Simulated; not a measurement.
# BaCo2As2: which magnetic order is lowest

Aim: find out whether BaCo2As2 carries moments, and which collinear order costs least.

Main program and level: unnamed code; PBE; plane-wave spin-polarised DFT, collinear, default PAW files, self-consistent single point.

**1. The starting structure**

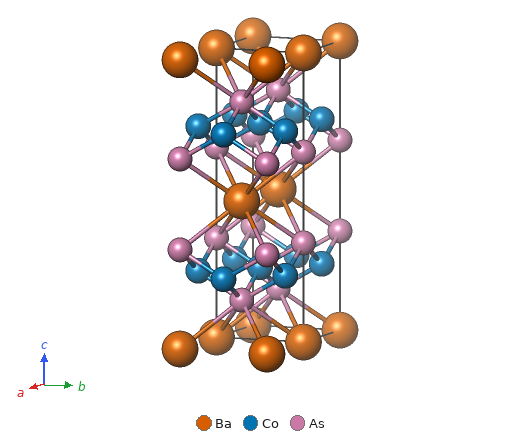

Start, viewed slightly off an axis; barium orange, cobalt blue, arsenic pink. 2×1×1 cells are drawn. This picture shows the conventional cell, with its axes. Some periodic images of atoms are drawn too.

**2. Order 1, typed as ferro ++**

The first start has every moment pointing the same way.

input.yaml reads:

```yaml
crystal:
  lattice:
    - [-2.0009678431, 2.0009678431, 6.1956056272]
    - [2.0009678431, -2.0009678431, 6.1956056272]
    - [2.0009678431, 2.0009678431, -6.1956056272]
  atoms:
    - { symbol: Ba, position: [0.0, 0.0, 0.0] }
    - { symbol: Co, position: [0.75, 0.25, 0.5], spin: 2.0 }
    - { symbol: Co, position: [0.25, 0.75, 0.5], spin: 2.0 }
    - { symbol: As, position: [0.65708188, 0.65708188, 0.0] }
    - { symbol: As, position: [0.34291812, 0.34291812, 0.0] }
magnetization:
  spin_polarized: true
kpoints:
  mp_grid: { grid: [16, 16, 16] }
hamiltonian:
  xc: pbe
scf:
  occupations: { method: fermi_dirac, width: 0.05 }
checkpoint:
  write: ground.run
  compress: false
  write_wavefunctions: false
  write_every: 100000
```

Run with:

```console
$ dft run input.yaml --threads 4 --pin off --max-ram 8192MiB --backend cpu --events-out ev --progress --plain --runs-dir out
```

Numbers of over 12 decimals in the logs are rounded to 6 here.

The program printed:

```text
basis.fft_grid_basis auto: the FFT boxes are laid along the combinations [[1, 0, 1], [0, 1, 1], [0, 0, 1]] of the cell's own vectors, 4.002, 4.002 and 6.811 Å long. The dense box has 27×27×48 points. Along the cell's own vectors, as sized, it would have 48×48×48, 3.16 times as many. Of the 16 symmetry operations that the crystal satisfies within crystal.symmetry.tolerance (time reversal apart; of a slab, those that k [...]
Engine: dft, aarch64-unknown-linux-gnu
Pseudopotentials: kind: paw
Pseudopotential: Ba, paw, valence charge 10, recommended cutoff 420 eV (normal), Ba.paw
Pseudopotential: Co, paw, valence charge 17, recommended cutoff 420 eV (normal), Co.paw
Pseudopotential: As, paw, valence charge 15, recommended cutoff 420 eV (normal), As.paw
Functional definition: PBE
  parameter kappa = 0.804
  parameter beta = 0.066725
  exchange = pbe_x(kappa = kappa, mu = beta*pi^2/3)
  correlation = pbe_c(beta = beta)
Crystal: 5 atoms, lattice volume = 99.226 Å³
Basis set: ecut = 420 eV, 1953 PW (Γ), FFT grids on a1+a3, a2+a3, a3
Bands: 47, of which v1, the nominal top of the filled ones, is band 37 counted from 1 (36 counted from 0)
Symmetry: 16 space group operations
Space group: I4/mmm (ITA 139), of the structure as read, at distance tolerance 4.6e-5 Å
Magnetic group: BNS 139.531 (UNI 1191), of the structure as read, at distance tolerance 4.6e-5 Å
k-points: 349 of 4096
Non-local potential: Ba, projectors of the file, l = 0: 3, l = 1: 2, l = 2: 2, l = 3: 2
Non-local potential: Co, projectors of the file, l = 0: 3, l = 1: 2, l = 2: 3, l = 3: 1
Non-local potential: As, projectors of the file, l = 0: 2, l = 1: 2, l = 2: 3, l = 3: 1
PAW form: soft (Blöchl's): semilocal exchange-correlation on the pseudo side does not see the compensation charge
PAW one-centre angular grid: Ba, 194 points (default); XC on 64 Gauss nodes
PAW one-centre angular grid: Co, 590 points (default); XC on 64 Gauss nodes
PAW one-centre angular grid: As, 590 points (default); XC on 64 Gauss nodes
Initial density: superposition of atomic densities (chi_scale 0.1, normalization cell, long waves kept (reshape's long-wave potential 0.02 eV rms))
Starting moments: Σ|m| = 4 μB on 2 of 5 sites
Initial wavefunctions: pseudopotential atomic-orbital guess
Functional: x = pbe(κ = 0.804, μ = 0.219515), c = pbe(β = 0.066725)
SCF iter   1: F=—  HF=-25915.951379 eV  |F-HF|=—  |Δ(HF+E_count)|=         —  Δρ=6.87e-2 (↑6.87e-2 ↓4.10e-2)  dr2=6.43e0  dr2_m=2.27e0  M=2.124 μB ∫|m|=2.422 μB  β_m=0.30  ethr=3.10e-3  ⟨swp⟩=9.0  Hψ=161528  notcnv=0  defer=237
Mixer restart at iter 1: flushing history
preconditioner: auto → Kerker (q_TF=auto, 2.598 Å⁻¹)  [metal: Δε(μ)=0.001 eV  Ē_g=8.214 eV  σ=0.050 eV  W_gap=0.01  n_scr=32 (ndim 8)  ℏωp=22.4 eV  f_vac=0.000  D(μ)=5.68/eV (n_scr^D=54)]
spin=Collinear: Kerker preconditioning applied to the charge; magnetization (m = ρ↑ − ρ↓) channel mixes plain (no charge-response kernel on spin).
SCF iter   2: F=—  HF=-25915.305322 eV  |F-HF|=—  |Δ(HF+E_count)|=   6.46e-1  Δρ=5.87e-2 (↑4.65e-2 ↓5.87e-2)  dr2=2.49e0  dr2_m=2.27e0  M=1.726 μB ∫|m|=1.988 μB  β_m=0.65  ethr=3.10e-3  ⟨swp⟩=3.0  Hψ=45859  notcnv=0  defer=1329
SCF iter   3: F=—  HF=-25917.158106 eV  |F-HF|=—  |Δ(HF+E_count)|=    1.85e0  Δρ=3.35e-2 (↑3.35e-2 ↓2.45e-2)  dr2=3.85e-1  dr2_m=6.84e-1  M=1.273 μB ∫|m|=1.470 μB  β_m=0.82  ethr=3.10e-3  ⟨swp⟩=3.1  Hψ=53344  notcnv=0  defer=1332
SCF iter   4: F=—  HF=-25917.502383 eV  |F-HF|=—  |Δ(HF+E_count)|=   3.44e-1  Δρ=2.66e-2 (↑2.66e-2 ↓1.92e-2)  dr2=1.73e0  dr2_m=1.45e-2  M=1.092 μB ∫|m|=1.178 μB  β_m=0.67  ethr=5.21e-4  ⟨swp⟩=3.3  Hψ=75132  notcnv=0  defer=1291
SCF iter   5: F=—  HF=-25917.212661 eV  |F-HF|=—  |Δ(HF+E_count)|=   2.90e-1  Δρ=3.63e-3 (↑3.63e-3 ↓2.99e-3)  dr2=4.45e-2  dr2_m=5.44e-3  M=1.123 μB ∫|m|=1.231 μB  β_m=0.69  ethr=5.21e-4  ⟨swp⟩=3.0  Hψ=68495  notcnv=0  defer=1290
SCF iter   6: F=—  HF=-25917.208866 eV  |F-HF|=—  |Δ(HF+E_count)|=   3.80e-3  Δρ=4.83e-3 (↑4.83e-3 ↓1.78e-3)  dr2=2.21e-2  dr2_m=2.69e-3  M=1.113 μB ∫|m|=1.218 μB  β_m=0.85  ethr=6.02e-5  ⟨swp⟩=2.1  Hψ=69190  notcnv=0  defer=1245
SCF iter   7: F=—  HF=-25917.210847 eV  |F-HF|=—  |Δ(HF+E_count)|=   1.98e-3  Δρ=2.32e-3 (↑9.83e-4 ↓2.32e-3)  dr2=8.63e-3  dr2_m=4.80e-4  M=1.100 μB ∫|m|=1.199 μB  β_m=0.78  ethr=2.99e-5  ⟨swp⟩=2.1  Hψ=60287  notcnv=0  defer=1245
SCF iter   8: F=—  HF=-25917.210497 eV  |F-HF|=—  |Δ(HF+E_count)|=   3.50e-4  Δρ=4.75e-4 (↑4.75e-4 ↓1.97e-4)  dr2=4.76e-4  dr2_m=2.56e-5  M=1.106 μB ∫|m|=1.206 μB  β_m=0.89  ethr=1.17e-5  ⟨swp⟩=2.0  Hψ=57518  notcnv=0  defer=1245
SCF iter   9: F=—  HF=-25917.210564 eV  |F-HF|=—  |Δ(HF+E_count)|=   6.69e-5  Δρ=4.54e-4 (↑8.37e-5 ↓4.54e-4)  dr2=2.36e-4  dr2_m=3.67e-5  M=1.107 μB ∫|m|=1.208 μB  β_m=0.90  ethr=6.43e-7  ⟨swp⟩=2.3  Hψ=44952  notcnv=0  defer=1245
SCF iter  10: F=—  HF=-25917.210565 eV  |F-HF|=—  |Δ(HF+E_count)|=   1.49e-6  Δρ=1.67e-4 (↑6.63e-5 ↓1.67e-4)  dr2=1.92e-5  dr2_m=1.11e-5  M=1.106 μB ∫|m|=1.207 μB  β_m=0.95  ethr=3.19e-7  ⟨swp⟩=2.0  Hψ=38538  notcnv=0  defer=1245
SCF iter  11: F=—  HF=-25917.210565 eV  |F-HF|=—  |Δ(HF+E_count)|=   7.42e-7  Δρ=1.47e-5 (↑1.47e-5 ↓1.21e-5)  dr2=8.52e-7  dr2_m=9.11e-8  M=1.105 μB ∫|m|=1.206 μB  β_m=0.98  ethr=2.59e-8  ⟨swp⟩=2.0  Hψ=51724  notcnv=0  defer=1245
SCF iter  12: F=—  HF=-25917.210565 eV  |F-HF|=—  |Δ(HF+E_count)|=   8.29e-8  Δρ=9.89e-6 (↑7.67e-6 ↓9.89e-6)  dr2=3.72e-7  dr2_m=1.89e-9  M=1.105 μB ∫|m|=1.206 μB  β_m=0.99  ethr=1.15e-9  ⟨swp⟩=2.0  Hψ=56608  notcnv=0  defer=1245
SCF iter  13: F=—  HF=-25917.210565 eV  |F-HF|=—  |Δ(HF+E_count)|=   2.54e-8  Δρ=5.40e-6 (↑5.40e-6 ↓4.75e-6)  dr2=8.39e-8  dr2_m=1.56e-10  M=1.105 μB ∫|m|=1.206 μB  β_m=0.99  ethr=5.03e-10  ⟨swp⟩=1.6  Hψ=37031  notcnv=0  defer=1245
SCF iter  14: F=-25917.210565 eV  HF=-25917.210565 eV  |F-HF|=4.12e-8  |Δ(HF+E_count)|=   1.85e-9  Δρ=3.57e-6 (↑3.26e-6 ↓3.57e-6)  dr2=4.50e-8  dr2_m=3.68e-11  M=1.105 μB ∫|m|=1.206 μB  ethr=1.13e-10  ⟨swp⟩=2.0  Hψ=88582  notcnv=0
SCF 1 converged in 14 iterations: F = -25917.210565 eV  dr2 = 4.50e-8
  greatest PAW one-centre occupation: 1.001 electrons in one spin orbital (limit 2), on the Co atom at site 2 (counted from 0), in its partial waves of l = 1
SCF converged after 14 iterations
Magnetization: 1.1053 μB (37.5527 up, 36.4473 down)
Absolute magnetization: 1.2066 μB (∫|ρ↑−ρ↓|, with the PAW one-centre terms)
Spin contamination: 0.0328 ħ² per cell (⟨S²⟩ above its minimum at these occupations)
Per-site moments (μB) at R_I (Å): [(0.012927, 1.416765), (0.538053, 0.952287), (0.538053, 0.952287), (-0.000148623, 0.952287), (-0.000148623, 0.952287)]
Free energy (F): -25917.210565 eV
Harris-Foulkes:  -25917.210565 eV  (|F-HF|=4.12e-8)
Internal energy: -25917.184042 eV  (E = F + TS)
E sigma→0 (E₀):  -25917.197303 eV
Entropy (-TS):   -0.026523 eV (-5.305 meV/atom)
Fermi energy:    12.785982 eV
--- Per-component energies (eV) ---
  E_band       = -1089.707595
  E_kinetic    = 1288.986452
  E_local      = -13907.748709  (includes V_loc(G=0)·N_el)
  E_nonlocal   = -364.719496
  E_hartree    = 6582.557962
  E_xc         = -646.292893
  E_vxc        = -707.157783  (∫ρ·V_xc dr)
  E_paw        = -11935.173367  (= ΣΔE_a)
  E_vpaw       = -564.210982  (= ΣTr[D̂ρ^β])
  E_aug_tail   = 0.000217  (compensation charges beyond the density's cutoff)
  E_ewald      = -6934.794207
  E_smearing   = -0.026523  (= −TS)
  E_closure    = -0.000000  (closes the sum)
  Σ components = -25917.210565   (vs F -25917.210565, Δ=0.00e0)
```

It took 87 s on 4 threads of Arm Neoverse V1, shared host; peak memory 2.1 GiB; 5.6 min of CPU time.

Site moment by atom:

```csv
atom,site moment (μB)
Ba1,0.013
Co2,0.538
Co3,0.538
As4,0.000
As5,0.000
```

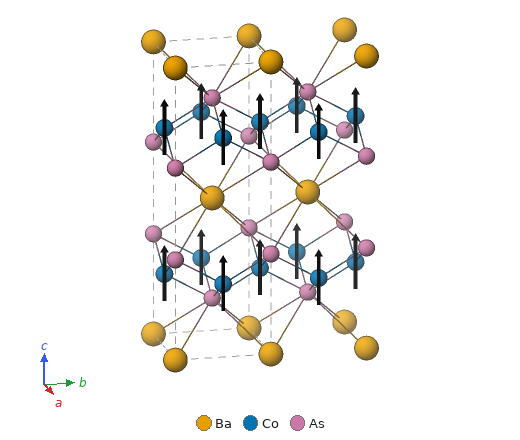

Site moment as arrows, the longest 0.538 μB. Up and down stand for the sign. Arrows give size and sign along the axis of quantisation, drawn up and down the page. 1×2×1 conventional cells are drawn. Some periodic images of atoms are drawn too.

The run ends ferromagnetic, with moments up to 0.538 μB.

**3. Run 2 (antiferro +−)**

Now an order with opposed moments, at the same cutoff and smearing.

Edit input.yaml of step 2 so:

```diff
@@ -8,3 +8,3 @@
     - { symbol: Co, position: [0.75, 0.25, 0.5], spin: 2.0 }
-    - { symbol: Co, position: [0.25, 0.75, 0.5], spin: 2.0 }
+    - { symbol: Co, position: [0.25, 0.75, 0.5], spin: -2.0 }
     - { symbol: As, position: [0.65708188, 0.65708188, 0.0] }
```

The program printed:

```text
[...]
Crystal: 5 atoms, lattice volume = 99.226 Å³
Basis set: ecut = 420 eV, 1953 PW (Γ), FFT grids on a1+a3, a2+a3, a3
Bands: 47, of which v1, the nominal top of the filled ones, is band 37 counted from 1 (36 counted from 0)
Symmetry: 8 space group operations
[...]
k-points: 349 of 4096 (time reversal used)
[...]
Starting moments: Σ|m| = 4 μB on 2 of 5 sites
Starting magnetic order: antiferromagnet; an inversion exchanges its spin sublattices: spin-degenerate at every k-point
[...]
SCF iter   1: F=—  HF=-25916.092566 eV  |F-HF|=—  |Δ(HF+E_count)|=         —  Δρ=6.13e-2 (↑6.13e-2 ↓6.13e-2)  dr2=7.46e0  dr2_m=2.64e0  M=0.000 μB ∫|m|=2.265 μB  β_m=0.30  ethr=3.10e-3  ⟨swp⟩=8.0  Hψ=159227  notcnv=0  defer=333
[...]
SCF iter  20: F=-25917.210565 eV  HF=-25917.210565 eV  |F-HF|=6.69e-10  |Δ(HF+E_count)|=  1.24e-10  Δρ=6.06e-7 (↑3.19e-7 ↓6.06e-7)  dr2=7.55e-10  dr2_m=2.74e-11  M=1.105 μB ∫|m|=1.206 μB  ethr=7.31e-12  ⟨swp⟩=2.2  Hψ=85321  notcnv=0
SCF 1 converged in 20 iterations: F = -25917.210565 eV  dr2 = 7.55e-10
[...]
WARN: the starting moments were not kept: 1 of 2 ended reversed and 1 kept their direction, counting a site from 0.1 of the cell's largest site moment. The largest reversed, site 2 (counted from 0, in the order of the report's site_moments_mub), started with -2.0 μB and closes at +5.4e-1 μB in its sphere. The starting moments cancel, and the net magnetisation is 1.2e0 μB in size, over 0.1 of its absolute magnetisatio [...]
SCF converged after 20 iterations
Magnetization: 1.1053 μB (37.5527 up, 36.4473 down)
Absolute magnetization: 1.2066 μB (∫|ρ↑−ρ↓|, with the PAW one-centre terms)
[...]
Per-site moments (μB) at R_I (Å): [(0.012927, 1.416765), (0.538053, 0.952287), (0.538054, 0.952287), (-0.000148121, 0.952287), (-0.000148121, 0.952287)]
Free energy (F): -25917.210565 eV
[...]
Internal energy: -25917.184042 eV  (E = F + TS)
E sigma→0 (E₀):  -25917.197303 eV
Entropy (-TS):   -0.026522 eV (-5.304 meV/atom)
Fermi energy:    12.785941 eV
[...]
```

It took 3.5 min on 4 threads; peak memory 2.2 GiB; 14 min of CPU time.

Site moment by atom:

```csv
atom,site moment (μB)
Ba1,0.013
Co2,0.538
Co3,0.538
As4,0.000
As5,0.000
```

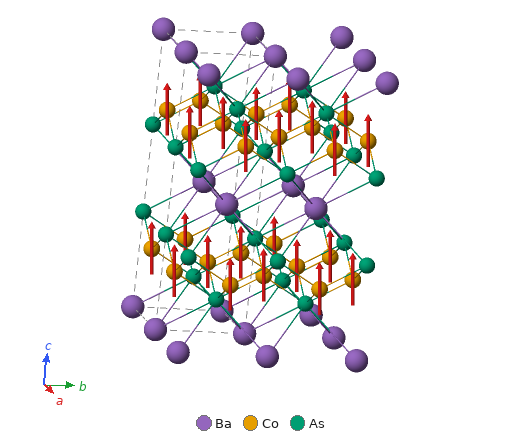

Site moment as arrows, the longest 0.538 μB. Up and down stand for the sign. Arrows give size and sign along the axis of quantisation, drawn up and down the page. 2×2×1 conventional cells are drawn. Some periodic images of atoms are drawn too.

The run ends ferromagnetic, with moments up to 0.538 μB; some typed moments turned over.

**4. Order 3, typed as antiferro q=(1/2,1/2,1/2) +−+−**

Wavevectors q are in fractions of the reciprocal vectors of the first cell as typed.

The cell is doubled to 10 atoms to hold this order.

input.yaml, the sections that differ from step 3:

```yaml
crystal:
  lattice:
    - [-4.0019356862, 4.0019356862, 12.3912112544]
    - [0.0, 0.0, 12.3912112544]
    - [0.0, 4.0019356862, 0.0]
  atoms:
    - { symbol: Ba, position: [0.0, 0.0, 0.0] }
    - { symbol: Ba, position: [0.5, 0.0, 0.0] }
    - { symbol: Co, position: [0.0, 0.25, 0.5], spin: 2.0 }
    - { symbol: Co, position: [0.5, 0.25, 0.5], spin: -2.0 }
    - { symbol: Co, position: [0.5, 0.75, 0.5], spin: 2.0 }
    - { symbol: Co, position: [0.0, 0.75, 0.5], spin: -2.0 }
    - { symbol: As, position: [0.0, 0.65708188, 0.0] }
    - { symbol: As, position: [0.5, 0.65708188, 0.0] }
    - { symbol: As, position: [0.0, 0.34291812, 0.0] }
    - { symbol: As, position: [0.5, 0.34291812, 0.0] }
kpoints:
  mp_grid: { grid: [8, 16, 16] }
# magnetization, hamiltonian, scf, checkpoint: as in step 3
```

The program printed:

```text
[...]
Crystal: 10 atoms, lattice volume = 198.451 Å³
Basis set: ecut = 420 eV, 3889 PW (Γ)
Bands: 94, of which v1, the nominal top of the filled ones, is band 74 counted from 1 (73 counted from 0)
Symmetry: 16 space group operations
[...]
k-points: 205 of 2048
[...]
Starting moments: Σ|m| = 8 μB on 4 of 10 sites
[...]
Free energy (F): -51834.416164 eV
[...]
Internal energy: -51834.359980 eV  (E = F + TS)
E sigma→0 (E₀):  -51834.388072 eV
Entropy (-TS):   -0.056184 eV (-5.618 meV/atom)
Fermi energy:    12.786551 eV
[...]
[key lines of the parts left out:]
SCF converged after 15 iterations
Magnetization: 0.0000 μB (74.0000 up, 74.0000 down)
```

It took 3.3 min on 4 threads; peak memory 4.1 GiB.

Site moment by atom:

```csv
atom,site moment (μB)
Ba1,0.000
Ba2,0.000
Co3,0.518
Co4,-0.518
Co5,0.518
Co6,-0.518
As7,0.000
As8,0.000
As9,0.000
As10,0.000
```

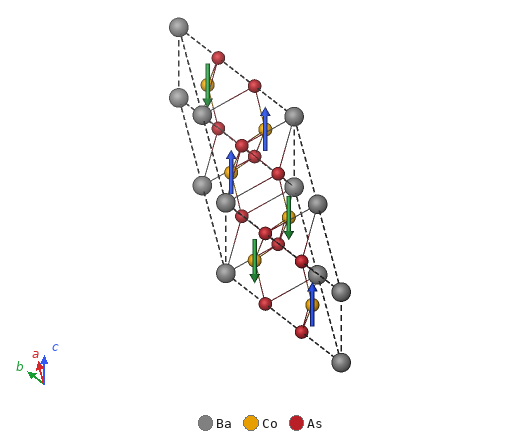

Site moment as arrows, the longest 0.518 μB. Up and down stand for the sign. Arrows give size and sign along the axis of quantisation, drawn up and down the page. The two directions have two colours. Bonds to atoms that aren't drawn are left out. Some periodic images of atoms are drawn too.

The run ends antiferromagnetic, with moments up to 0.518 μB, 0.496 meV an atom above the first run in free energy.

(Continued in part 2 of 2.)

[Logs and program files are shortened in this print: banners, set-up blocks, solver, clock and traceback lines can be left out without a mark of their own.]

[Logs are printed without paths, hosts, clocks, repeated set-up lines and the standing remarks that a program may print on its own settings, such as how far it seeks lower states.]

[Hosts, paths, dates, database ids (printed as entryN), source tags and the programs' standing remarks are cut or masked in the printed files.]

[Where a cell is said to come from a database of computed structures, the database is the Materials Project.]
